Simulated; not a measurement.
# AlH₄+ (singlet): one geometry, many settings at a displaced geometry (v1)

What do other methods and options give for AlH₄+ (singlet) at this geometry, and how long do they take?

Computed with an electronic-structure code, Gaussian basis. Level: the settings change from run to run.

12 further runs of the same task are left out: 3 for a known fault of the program, 3 that didn't finish, 6 set aside as unsound or not needed.

## Step 1: What is computed

The geometry is a PBE0/def2-TZVP stationary point (not a proven minimum) with its atoms shifted at random (size 0.040 Å).

5 atoms, charge 1, spin multiplicity 1.

Atoms are counted from 1 here; the program's logs count them from 0.

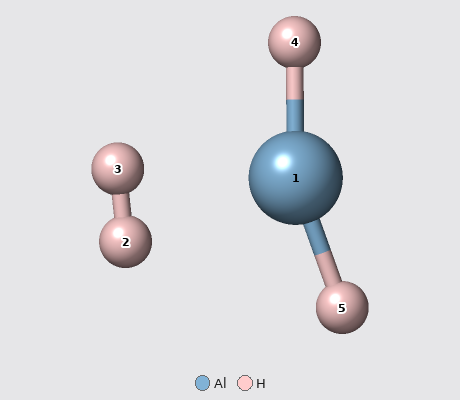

The structure; aluminium light blue, hydrogen pink; atoms are numbered from 1 in the order of the file.

## Step 2: CCSD/def2-SVPD

Contents of in.yaml:

```yaml
crystal:
  periodic: [false, false, false]
  atoms:
    - {symbol: Al, position_ang: [0.003490, -0.000127, -0.113278]}
    - {symbol: H, position_ang: [0.002657, -0.401063, 1.916619]}
    - {symbol: H, position_ang: [0.050621, 0.427833, 1.874005]}
    - {symbol: H, position_ang: [-0.052158, 1.517161, -0.353393]}
    - {symbol: H, position_ang: [-0.094539, -1.540530, -0.404884]}
basis:
  gaussian: {orbitals: def2-SVPD, point_charges: [{charge: 0.50, position_ang: [2.811, -0.246, 0.707]}]}
total_charge: 1
magnetization: {spin_polarized: false}
hamiltonian: {xc: {name: PBE0}, pseudopotentials: {relativity: scalar}}
correlation: {method: ccsd, electrons: valence}
scf: {omitted_lower_state_checks: [cluster_reference]}
```

Started as:

```
dft run in.yaml --threads 1 --pin off --events-out ev --progress --plain --max-ram 2393MiB
```

Output, shortened:

```text
Functional definition: PBE0
  name "PBE0"
  cite "Adamo & Barone, J. Chem. Phys. 110, 6158 (1999) doi:10.1063/1.478522"
  cite "Perdew, Burke & Ernzerhof, Phys. Rev. Lett. 77, 3865 (1996) doi:10.1103/PhysRevLett.77.3865"
  parent pbe
[...]
530 factors; integrals over basis functions are off by at most 1.0e-3 eV
[...]
mean field -6655.38745141 eV, -244.5809776557 hartree, gradient 2.7e-6 eV, S^2 0.000000; 0 other end points of the search recorded, 0 dependent functions left out
5 core orbitals not correlated: weight in the atoms' cores, before any rotation towards them, 1.000 or more for the frozen orbitals, at most 0.000 for the correlated occupied ones
reference -6643.23908744 eV, -244.1345335143 hartree; 3, 3 occupied and 48, 48 virtual orbitals, 530 factors
second order -2.35966226 eV of doubles, -0.09463768 eV of singles
cycle   1  -2.93092233 eV  change   -4.8e-1 eV  update   5.0e-2
[...]
cycle   9  -3.12256374 eV  change    3.6e-6 eV  update   3.1e-6
Total energy: -6646.36165118 eV, -244.2492856153 hartree
Relativity: scalar
Checks for a lower state left out: cluster_reference
```

It took 4 s on 1 thread of Intel Xeon at 2.50GHz, shared host.

From the report: correlation -3.1226 eV; T1 0.017; largest double amplitude 0.05. The orbitals are Kohn-Sham ones, so correlation energy and T1 don't compare with those on Hartree-Fock orbitals.

## Step 3: CCSDT on RHF/cc-pVDZ

Contents of in.yaml:

```yaml
crystal:
  periodic: [false, false, false]
  atoms:
    - {symbol: Al, position_ang: [0.003490, -0.000127, -0.113278]}
    - {symbol: H, position_ang: [0.002657, -0.401063, 1.916619]}
    - {symbol: H, position_ang: [0.050621, 0.427833, 1.874005]}
    - {symbol: H, position_ang: [-0.052158, 1.517161, -0.353393]}
    - {symbol: H, position_ang: [-0.094539, -1.540530, -0.404884]}
basis:
  gaussian: {orbitals: cc-pVDZ}
total_charge: 1
magnetization: {spin_polarized: false}
correlation: {method: ccsdt, electrons: valence}
scf: {lower_state_search: off}
```

Same command.

Output, shortened:

```text
Functional definition: HF
  name "HF"
  cite "Fock, Z. Phys. 61, 126 (1930) doi:10.1007/BF01340294"
  parent pbe
[...]
704 factors; integrals over basis functions are off by at most 2.2e-7 eV
[...]
mean field -6637.22649599 eV, -243.9135748540 hartree, gradient 1.1e-6 eV, S^2 0.000000; 0 other end points of the search recorded, 0 dependent functions left out
5 core orbitals not correlated: weight in the atoms' cores, before any rotation towards them, 1.000 or more for the frozen orbitals, at most 0.000 for the correlated occupied ones
reference -6637.22649599 eV, -243.9135748540 hartree; 3, 3 occupied and 30, 30 virtual orbitals, 704 factors
second order -2.19049236 eV of doubles, -0.00000000 eV of singles
cycle   1  -2.68680916 eV  change   -5.0e-1 eV  update   5.4e-2
[...]
cycle  12  -2.92780183 eV  change   -1.2e-7 eV  update   2.5e-7
Total energy: -6640.15429782 eV, -244.0211695867 hartree
Checks for a lower state left out: stability, starts, cluster_reference, orbital_swaps, neighbouring_geometries, increment
```

Run time: 3.5 s. Hardware: 1 thread of Intel Xeon at 2.50GHz, shared host.

From the report: correlation -2.9278 eV; T1 0.009; largest double amplitude 0.07.

## Step 4: CISD/6-31G

in.yaml, as its differences from that of step 3:

```diff
@@ -9,6 +9,4 @@
 basis:
-  gaussian: {orbitals: cc-pVDZ}
+  gaussian: {orbitals: 6-31G, point_charges: [{charge: -0.50, position_ang: [2.749, 0.724, 0.469]}]}
 total_charge: 1
-magnetization: {spin_polarized: false}
-correlation: {method: ccsdt, electrons: valence}
-scf: {lower_state_search: off}
+correlation: {active_space: {ras: {orbitals: [3, 0, 13], electrons: 6, max_holes: 2, max_particles: 2}, fixed_orbitals: true}}
```

Same command.

Output:

```text
Functional definition: HF
  name "HF"
  cite "Fock, Z. Phys. 61, 126 (1930) doi:10.1007/BF01340294"
  parent pbe
  exchange = exact_x
  correlation = 0
266 factors; integrals over basis functions are off by at most 9.6e-4 eV
mean field evaluation 1: about -6638.2296 eV, gradient 7.6e0 eV
mean field evaluation 2: about -6638.2285 eV, gradient 7.6e0 eV
mean field evaluation 4: about -6638.5670 eV, gradient 1.5e-1 eV
mean field evaluation 8: about -6638.5669 eV, gradient 2.2e-4 eV
mean field -6638.56690053 eV, -243.9628338122 hartree, gradient 1.9e-6 eV, S^2 0.000000; 0 other end points of the search recorded, 0 dependent functions left out
reference -6638.56690053 eV, -243.9628338122 hartree; 8, 8 occupied and 13, 13 virtual orbitals, 266 factors
state -6640.41227179 eV, -244.0306499553 hartree
Total energy: -6640.41227179 eV, -244.0306499553 hartree
```

It took 0.89 s on 1 thread of Intel Xeon at 2.50GHz, shared host.

From the report: 2,068 determinants.

## Step 5: HF/6-31G*

in.yaml, as its differences from that of step 4:

```diff
@@ -9,4 +9,6 @@
 basis:
-  gaussian: {orbitals: 6-31G, point_charges: [{charge: -0.50, position_ang: [2.749, 0.724, 0.469]}]}
+  gaussian: {orbitals: "6-31G*"}
 total_charge: 1
-correlation: {active_space: {ras: {orbitals: [3, 0, 13], electrons: 6, max_holes: 2, max_particles: 2}, fixed_orbitals: true}}
+magnetization: {spin_polarized: false}
+hamiltonian: {xc: hf}
+output: {orbitals: {seedname: orbitals}}
```

Launched as before.

Output:

```text
Functional definition: HF
  name "HF"
  cite "Fock, Z. Phys. 61, 126 (1930) doi:10.1007/BF01340294"
  parent pbe
  exchange = exact_x
  correlation = 0
293 factors; integrals over basis functions are off by at most 9.6e-4 eV
mean field evaluation 1: about -6636.1652 eV, gradient 8.1e0 eV
mean field evaluation 2: about -6636.1666 eV, gradient 8.1e0 eV
mean field evaluation 4: about -6636.5534 eV, gradient 2.0e-1 eV
mean field evaluation 8: about -6636.5534 eV, gradient 1.9e-5 eV
mean field -6636.55344133 eV, -243.8888405512 hartree, gradient 1.9e-5 eV, S^2 0.000000; 0 other end points of the search recorded, 0 dependent functions left out
reference -6636.55344133 eV, -243.8888405512 hartree; 8, 8 occupied and 19, 19 virtual orbitals, 293 factors
Total energy: -6636.55344133 eV, -243.8888405512 hartree
```

Run time: 0.47 s. Hardware: 1 thread of Intel Xeon at 2.50GHz, shared host.

## Step 6: NEVPT2(2,10)/cc-pVDZ

in.yaml, as its differences from that of step 5:

```diff
@@ -9,6 +9,5 @@
 basis:
-  gaussian: {orbitals: "6-31G*"}
+  gaussian: {orbitals: cc-pVDZ}
 total_charge: 1
-magnetization: {spin_polarized: false}
-hamiltonian: {xc: hf}
-output: {orbitals: {seedname: orbitals}}
+correlation: {method: sc_nevpt2, electrons: valence, active_space: {window: {electrons: 2, orbitals: 10}, states: [{multiplicity: 1, weights: [1, 1]}], root: 0}}
+accuracy: high
```

The command is unchanged.

Output:

```text
Functional definition: HF
  name "HF"
  cite "Fock, Z. Phys. 61, 126 (1930) doi:10.1007/BF01340294"
  parent pbe
  exchange = exact_x
  correlation = 0
813 factors; integrals over basis functions are off by at most 3.4e-9 eV
mean field evaluation 1: about -6636.7940 eV, gradient 8.4e0 eV
mean field evaluation 2: about -6636.7930 eV, gradient 8.4e0 eV
mean field evaluation 4: about -6637.2265 eV, gradient 1.7e-1 eV
mean field evaluation 8: about -6637.2265 eV, gradient 2.6e-4 eV
mean field -6637.22649600 eV, -243.9135748543 hartree, gradient 1.1e-8 eV, S^2 0.000000; 0 other end points of the search recorded, 0 dependent functions left out
reference -6637.22649600 eV, -243.9135748543 hartree; 8, 8 occupied and 30, 30 virtual orbitals, 813 factors
state -6637.96377185 eV, -243.9406692421 hartree
state -6630.84225775 eV, -243.6789584262 hartree
state -6637.96377185 eV, -243.9406692421 hartree; corrected -6639.52068912 eV, -243.9978848964 hartree
state -6630.84225775 eV, -243.6789584262 hartree; corrected -6632.64216826 eV, -243.7451039174 hartree
Total energy: -6639.52068912 eV, -243.9978848964 hartree
```

Run time: 12 s. Hardware: 1 thread of Intel Xeon at 2.50GHz, shared host.

From the report: 100 determinants; active occupations (of the averaged states) 1.46, 0.50, 0.03, 0.00, 0.00, 0.00, 0.00, 0.00, 0.00, 0.00.

## Step 7: CCSDT(Q)/B on UHF/def2-SVP

in.yaml, as its differences from that of step 6:

```diff
@@ -9,5 +9,5 @@
 basis:
-  gaussian: {orbitals: cc-pVDZ}
+  gaussian: {orbitals: def2-SVP}
 total_charge: 1
-correlation: {method: sc_nevpt2, electrons: valence, active_space: {window: {electrons: 2, orbitals: 10}, states: [{multiplicity: 1, weights: [1, 1]}], root: 0}}
-accuracy: high
+magnetization: {spin_polarized: true, initial_magnetization: 0}
+correlation: {method: ccsdt_q_b, electrons: outside_noble_gas}
```

Same command.

Output, shortened:

```text
Functional definition: HF
  name "HF"
  cite "Fock, Z. Phys. 61, 126 (1930) doi:10.1007/BF01340294"
  parent pbe
[...]
636 factors; integrals over basis functions are off by at most 2.6e-7 eV
[...]
mean field -6635.09091541 eV, -243.8350937150 hartree, gradient 6.7e-6 eV, S^2 0.000000; 0 other end points of the search recorded, 0 dependent functions left out
5 core orbitals not correlated: weight in the atoms' cores, before any rotation towards them, 1.000 or more for the frozen orbitals, at most 0.000 for the correlated occupied ones
reference -6635.09091541 eV, -243.8350937150 hartree; 3, 3 occupied and 30, 30 virtual orbitals, 636 factors
second order -2.18442907 eV of doubles, -0.00000000 eV of singles
cycle   1  -2.66259432 eV  change   -4.8e-1 eV  update   5.2e-2
[...]
cycle  12  -2.89440535 eV  change   -4.1e-8 eV  update   2.5e-7
perturbative correction -0.00063337 eV, -0.0000232759 hartree
Total energy: -6637.98595413 eV, -243.9414844258 hartree
```

It took 13 s on 1 thread of Intel Xeon at 2.50GHz, shared host.

From the report: ⟨S²⟩ of the determinant 0.000 (pure singlet: 0.00); correlation -2.8950 eV; T1 0.010; largest double amplitude 0.07.

## Step 8: CCSD(T) on RHF/cc-pVTZ-DK

in.yaml, as its differences from that of step 7:

```diff
@@ -9,5 +9,5 @@
 basis:
-  gaussian: {orbitals: def2-SVP}
+  gaussian: {orbitals: cc-pVTZ-DK}
 total_charge: 1
-magnetization: {spin_polarized: true, initial_magnetization: 0}
-correlation: {method: ccsdt_q_b, electrons: outside_noble_gas}
+magnetization: {spin_polarized: false}
+correlation: {method: ccsd_t, electrons: valence}
```

Launched as before.

Output, shortened:

```text
Functional definition: HF
  name "HF"
  cite "Fock, Z. Phys. 61, 126 (1930) doi:10.1007/BF01340294"
  parent pbe
[...]
513 factors; integrals over basis functions are off by at most 1.1e-3 eV
[...]
mean field -6649.43392150 eV, -244.3621894668 hartree, gradient 9.3e-7 eV, S^2 0.000000; 0 other end points of the search recorded, 0 dependent functions left out
5 core orbitals not correlated: weight in the atoms' cores, before any rotation towards them, 1.000 or more for the frozen orbitals, at most 0.000 for the correlated occupied ones
reference -6649.43392150 eV, -244.3621894668 hartree; 3, 3 occupied and 82, 82 virtual orbitals, 513 factors
second order -2.62926987 eV of doubles, -0.00000000 eV of singles
cycle   1  -3.09022249 eV  change   -4.6e-1 eV  update   5.2e-2
[...]
cycle   9  -3.30058956 eV  change    3.9e-6 eV  update   2.8e-6
perturbative correction -0.03459194 eV, -0.0012712302 hartree
Total energy: -6652.76910299 eV, -244.4847551262 hartree
Relativity: scalar
```

It took 5.5 s on 1 thread of Intel Xeon at 2.50GHz, shared host.

From the report: correlation -3.3352 eV; T1 0.008; largest double amplitude 0.06.

## Step 9: BCCD(T)/6-31G

in.yaml, as its differences from that of step 8:

```diff
@@ -9,5 +9,7 @@
 basis:
-  gaussian: {orbitals: cc-pVTZ-DK}
+  gaussian: {orbitals: 6-31G}
 total_charge: 1
 magnetization: {spin_polarized: false}
-correlation: {method: ccsd_t, electrons: valence}
+hamiltonian: {xc: {name: r2SCAN}}
+correlation: {method: bccd_t, electrons: outside_noble_gas}
+scf: {lower_state_search: full}
```

Launched as before.

Output, shortened:

```text
Functional definition: r2SCAN
  name "r2SCAN"
  cite "Furness, Kaplan, Ning, Perdew & Sun, J. Phys. Chem. Lett. 11, 8208 (2020) doi:10.1021/acs.jpclett.0c02405"
  cite "Furness, Kaplan, Ning, Perdew & Sun, J. Phys. Chem. Lett. 11, 9248 (2020) doi:10.1021/acs.jpclett.0c03077"
  parent r2scan
[...]
266 factors; integrals over basis functions are off by at most 9.6e-4 eV
[...]
mean field -6650.52144100 eV, -244.4021550714 hartree, gradient 3.5e-6 eV, S^2 0.000000; 0 other end points of the search recorded, 0 dependent functions left out
5 core orbitals not correlated: weight in the atoms' cores, before any rotation towards them, 1.000 or more for the frozen orbitals, at most 0.000 for the correlated occupied ones
reference -6635.75470074 eV, -243.8594873762 hartree; 3, 3 occupied and 13, 13 virtual orbitals, 266 factors
second order -1.39259125 eV of doubles, -0.08866526 eV of singles
cycle   1  -1.84186364 eV  change   -3.6e-1 eV  update   4.9e-2
[...]
cycle   8  -2.02906682 eV  change   -4.0e-6 eV  update   6.4e-6
perturbative correction -0.01359621 eV, -0.0004996514 hartree
Total energy: -6637.79736377 eV, -243.9345538577 hartree
```

It took 4 s on 1 thread of Intel Xeon at 2.50GHz, shared host.

From the report: correlation -2.0427 eV; largest double amplitude 0.08.

## Step 10: BCCD on RHF/cc-pVDZ

in.yaml, as its differences from that of step 9:

```diff
@@ -9,7 +9,7 @@
 basis:
-  gaussian: {orbitals: 6-31G}
+  gaussian: {orbitals: cc-pVDZ}
 total_charge: 1
 magnetization: {spin_polarized: false}
-hamiltonian: {xc: {name: r2SCAN}}
-correlation: {method: bccd_t, electrons: outside_noble_gas}
-scf: {lower_state_search: full}
+correlation: {method: bccd, electrons: all}
+accuracy: high
+output: {forces: true}
```

The command is unchanged.

Output, shortened:

```text
Functional definition: HF
  name "HF"
  cite "Fock, Z. Phys. 61, 126 (1930) doi:10.1007/BF01340294"
  parent pbe
[...]
813 factors; integrals over basis functions are off by at most 3.4e-9 eV
[...]
mean field -6637.22649600 eV, -243.9135748543 hartree, gradient 1.1e-8 eV, S^2 0.000000; 0 other end points of the search recorded, 0 dependent functions left out
reference -6637.22649600 eV, -243.9135748543 hartree; 8, 8 occupied and 30, 30 virtual orbitals, 813 factors
second order -2.32597656 eV of doubles, -0.00000000 eV of singles
cycle   1  -2.82173677 eV  change   -5.0e-1 eV  update   5.2e-2
[...]
cycle  18  -3.02555913 eV  change  -1.8e-13 eV  update   1.4e-9
[...]
Total energy: -6640.25205513 eV, -244.0247621014 hartree
Atom 0 at     0.003490    -0.000127    -0.113278 Å, force    -0.190281    -0.496911    -0.228201 eV/Å
Atom 1 at     0.002657    -0.401063     1.916619 Å, force     0.105164     1.465925    -0.037448 eV/Å
Atom 2 at     0.050621     0.427833     1.874005 Å, force    -0.082758    -1.471850     0.216960 eV/Å
Atom 3 at    -0.052158     1.517161    -0.353393 Å, force     0.074303     0.257283    -0.037790 eV/Å
Atom 4 at    -0.094539    -1.540530    -0.404884 Å, force     0.093571     0.245553     0.086479 eV/Å
Dipole moment:     0.051762    -0.004780     0.275865 e Å
```

Run time: 11 s. Hardware: 1 thread of Intel Xeon at 2.50GHz, shared host.

From the report: correlation -3.0256 eV; largest double amplitude 0.07.

## Step 11: The runs in one table

```tsv
level	correlated	functions	energy (eV)	time
CCSD/def2-SVPD (beside a point charge, on PBE0 orbitals, relativity set)	valence	56	-6646.3617	4 s
CCSDT on RHF/cc-pVDZ	valence	38	-6640.1543	3.5 s
CISD/6-31G (beside a point charge)	valence	21	-6640.4123	0.89 s
HF/6-31G*		27	-6636.5534	0.47 s
NEVPT2(2,10)/cc-pVDZ (lowest root of an average)	valence	38	-6639.5207	12 s
CCSDT(Q)/B on UHF/def2-SVP	outside noble gas	38	-6637.9860	13 s
CCSD(T) on RHF/cc-pVTZ-DK	valence	90	-6652.7691	5.5 s
BCCD(T)/6-31G (on r2SCAN orbitals)	outside noble gas	21	-6637.7974	4 s
BCCD on RHF/cc-pVDZ	all	38	-6640.2521	11 s
```

## Step 12: What came out

```
quantity                             value
    runs                                 9
quickest                 HF/6-31G*, 0.47 s
 slowest  CCSDT(Q)/B on UHF/def2-SVP, 13 s
```

In words: Total energies in different bases, with other cores or another treatment of relativity can't be set against each other. CCSDT(Q)/B on UHF/def2-SVP took 28 times as long as HF/6-31G*; the jobs differ in more than the method.
